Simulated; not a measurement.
# Band structure of AlN under strain

AlN (space group P6₃mc, No. 186), a = 3.113 Å and c = 4.981 Å. Calculated with the LDA functional (a plane-wave cutoff of 420 eV and 9 × 9 × 4 k-points). Changes of the cell edges count from the unstrained cell. Each panel has its zero at its own valence-band top.

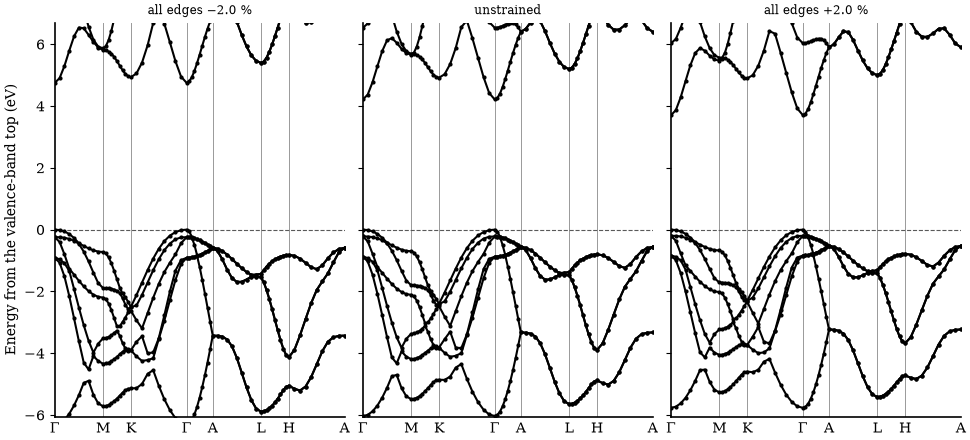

| cell | gap on the path (eV) | smallest vertical gap (eV) | valence top | conduction bottom |
| --- | --- | --- | --- | --- |
| all edges −2.0 % | 4.75 | 4.75 | Γ | Γ |
| unstrained | 4.21 | 4.21 | Γ | Γ |
| all edges +2.0 % | 3.70 | 3.70 | Γ | Γ |

The gap on this path is largest at all edges −2.0 %, 4.75 eV, and smallest at all edges +2.0 %, 3.70 eV. LDA as a rule gives too small a gap, so the measured one is probably larger.

What the underlying runs cost (SCF and bands, LDA, AlN, 4 atoms, k-mesh 9×9×4, cutoff 420 eV): 3 runs, 1.2 to 1.7 s each, on 1 × NVIDIA GB200 (shared by up to 2 runs) with 16 threads of Arm Neoverse V2, shared host.
